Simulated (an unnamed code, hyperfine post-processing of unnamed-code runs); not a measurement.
# NaGdO2: paramagnetic NMR shifts, part 2 of 2

Aim: the shifts that the unpaired electrons of Gd give to the NMR lines of 23Na and 17O in NaGdO2 at 320 K.

DFT, PBEsol+U, plane-wave PAW, default files, collinear spin, scalar-relativistic.

So far. Step 3 (Spin flips): In mean-field theory Θ = ΔE (S + 1) / (6 S k_B): Θ = -11 K. Couplings between an ion and its own images are missing, but in this cell they lie beyond the nearest magnetic neighbours. Θ = 0 is used for the shifts.

**4. The ladder of functionals**

Spin transfer to the ligands hangs on how far the functional delocalises the open shell, so other levels show how much the fields depend on it.

Contact fields (T) with all moments parallel; times on 4 threads of Arm Neoverse V1, shared host. B3LYP ran on a 5×5×5 mesh, against 7×7×7 for the first row. Each level takes the cutoff that its files ask for.

```csv
level,moment (μB),time,Na,O
PBEsol +U Gd 6 eV,14.00,14 s,-0.0266,-1.21
"PBEsol, all-electron datasets",14.00,43 s,-0.0693,-0.702
r2SCAN +U Gd 1 eV,14.00,45 s,-0.0121,-1.56
B3LYP,14.00,81 s,-0.0692,-0.839
```

**5. Scaling to the paramagnet**

The shift is δ = B · g μB (S + 1) / (3 k_B (T − Θ)) with g = 2; at 320 K and Θ = 0 K one tesla gives 6297 ppm. The anisotropy is a sum over point dipoles on the Gd ions, scaled alike; on atoms bound to Gd, spin in their own p shell adds an anisotropy that this leaves out.

```
site  nucleus  δ_iso (ppm)  with the calculated Θ  reduced anisotropy (ppm)  asymmetry
  Na     23Na         -167                   -162                     -1540       0.00
   O      17O        -7640                  -7390                     -8850       0.85
```

The reduced anisotropy is δ_zz − δ_iso, with zz the principal value farthest from δ_iso. The flips give a small Θ, as is common among 4f⁷ ions.

23Na MAS at 11.7 T (131.8 MHz), 62.5 kHz, 320 K; contact and dipolar shift alone, no orbital or quadrupolar part; lines under 1.5 % of the strongest are left out. NMR lines, with heights relative to the strongest:

```
position (ppm)      label  intensity
       -2063.5      Na -4        3.4
       -1589.4      Na -3         11
       -1115.4      Na -2         39
        -641.4      Na -1         30
        -167.3  Na centre         67
         306.7      Na +1        100
         780.8      Na +2         23
        1254.8      Na +3        2.9
```

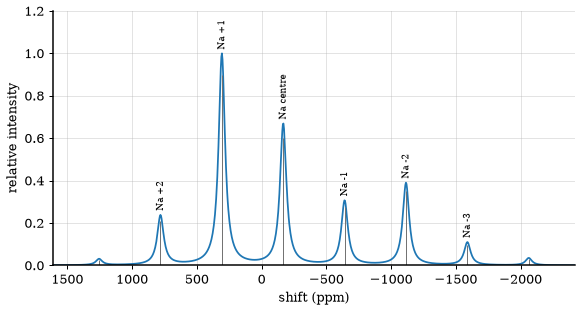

The NMR spectrum, broadened with Lorentzians of width 59 ppm; bars mark the lines.

17O MAS at 11.7 T (67.6 MHz), 62.5 kHz, 320 K; contact and dipolar shift alone, no orbital or quadrupolar part; lines under 1.5 % of the strongest are left out. Lines of the NMR spectrum (strongest = 100):

```csv
position (ppm),label,intensity
-17816.9,O -11,3.2
-16891.8,O -10,8.6
-15966.7,O -9,20
-15041.5,O -8,37
-14116.4,O -7,53
-13191.3,O -6,56
-12266.2,O -5,42
-11341.1,O -4,50
-10415.9,O -3,53
-9490.8,O -2,61
-8565.7,O -1,76
-7640.6,O centre,90
-6715.4,O +1,100
-5790.3,O +2,84
-4865.2,O +3,64
-3940.1,O +4,46
-3014.9,O +5,61
-2089.8,O +6,63
-1164.7,O +7,50
-239.6,O +8,28
685.5,O +9,13
1610.7,O +10,4.7
```

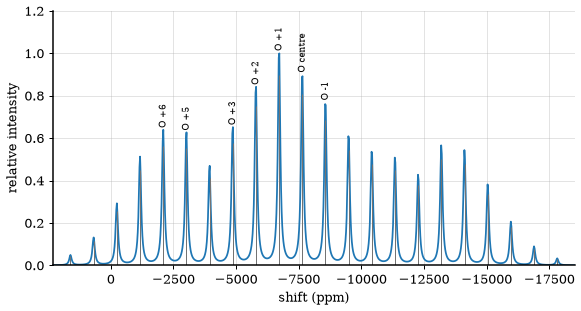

The NMR spectrum, broadened with Lorentzians of width 116 ppm; bars mark the lines.

**6. A run that failed**

One trial run was spoilt on purpose (spin-orbit coupling on scalar files).

Contents of input.yaml:

```yaml
crystal:
  lattice:
    - [-2.33035, 2.33035, 5.25955]
    - [2.33035, -2.33035, 5.25955]
    - [2.33035, 2.33035, -5.25955]
  atoms:
    - { symbol: Gd, position: [0.75, 0.25, 0.5], spin: 7.0 }
    - { symbol: Gd, position: [0.0, 0.0, 0.0], spin: 7.0 }
    - { symbol: Na, position: [0.25, 0.75, 0.5] }
    - { symbol: Na, position: [0.5, 0.5, 0.0] }
    - { symbol: O, position: [0.779372676, 0.779372676, 0.0] }
    - { symbol: O, position: [0.529372676, 0.029372676, 0.5] }
    - { symbol: O, position: [0.970627324, 0.470627324, 0.5] }
    - { symbol: O, position: [0.220627324, 0.220627324, 0.0] }
magnetization:
  spin_polarized: true
  spin_orbit: true
kpoints:
  mp_grid: { grid: [7, 7, 7] }
scf:
  lower_state_search: "off"
  occupations: { method: fermi_dirac, width: 0.02 }
  max_iter: 60
hamiltonian:
  xc: pbesol
  hubbard: [{ species: Gd, l: f, u_eff: 6 }]
  pseudopotentials: { kind: nc }
output:
  efg:
    contact_densities: true
    quadrupole_moments_barn: { Gd: 1.27, Na: 0.104, O: -0.02558 }
  forces: true
```

Command:

```sh
$ dft run input.yaml --threads 4 --pin off --max-ram 8192MiB --backend cpu --events-out ev --progress --plain --runs-dir out
```

Output:

```text
Error: 3 input errors — fix all and re-run
  1. inconsistent input (magnetization.spin_orbit, magnetization.noncollinear): true requires noncollinear: true — spin–orbit coupling acts on 2-spinor wavefunctions; set both flags
  2. inconsistent input (magnetization.spin_orbit, hamiltonian.pseudopotentials.kind): true requires a fully-relativistic hamiltonian.pseudopotentials.kind (nc_fr or paw_fr), or kind: all_electron without datasets and paw, which then solves Dirac's equation on LAPW. paw_fr resolves this project's PAW files (source: dft) by j as it reads them
```

Elapsed: 0.02 s, on 4 threads of Arm Neoverse V1, shared host; peak memory 0.032 GiB.

The program refused it. It gives no fields.

**7. What came out**

```
spin of Gd                                   : 3.50
Weiss constant, mean field (rough, not used) : -11 K
23Na contact shift at 320 K, Θ = 0 K         : -167 ppm
17O contact shift at 320 K, Θ = 0 K          : -7640 ppm
```

What this shows: At 320 K the Gd moments shift 23Na on Na by -167 ppm and 17O on O by -7640 ppm, scaled with a pure Curie law. No measured Weiss constant is at hand, and the one from single flips is too rough to scale with, so the shifts are given for a pure Curie law; each 30 K of Θ would move them by about 9 %. The calculated Θ of -11 K would multiply them by 0.97. Over the levels shown that keep the moment, the field at Na runs from -0.0693 T (PBEsol, ae) to -0.0121 T (r2SCAN +U Gd 1 eV). 1 further run of this session (trial settings, or flips that did not finish) is not shown. The shift of Na is negative: the spin density at the nucleus is opposite to the Gd moments, the mark of spin polarisation outweighing delocalisation. All this holds only well above the ordering temperature and the strongest exchange, neither of which is computed. The orbital (chemical) shift and the pseudocontact shift from g anisotropy are not included. The contact density that the log prints at Gd itself is not to be used: it has the opposite sign to measured fields of 4f⁷ ions. Fields at its neighbours can be tens of per cent off. For anions bound to the magnetic ion the point-dipole anisotropy lacks the spin in their own p orbitals, and their lines are broad and relax fast. On O total and valence fields differ by over a quarter of the total (by up to 0.31 times the total); that core part hangs on the functional and on the program's treatment of the cores, and where it exceeds the total neither size nor sign of the shift is settled. The dipole sum is for a spherical crystallite; bulk susceptibility, which broadens real lines, and quadrupolar couplings are left out.

[Logs are printed without paths, hosts, clocks, repeated set-up lines and the standing remarks that a program may print on its own settings, such as how far it seeks lower states.]

[Hosts, paths, dates, database ids (printed as entryN), source tags and the programs' standing remarks are cut or masked in the printed files.]
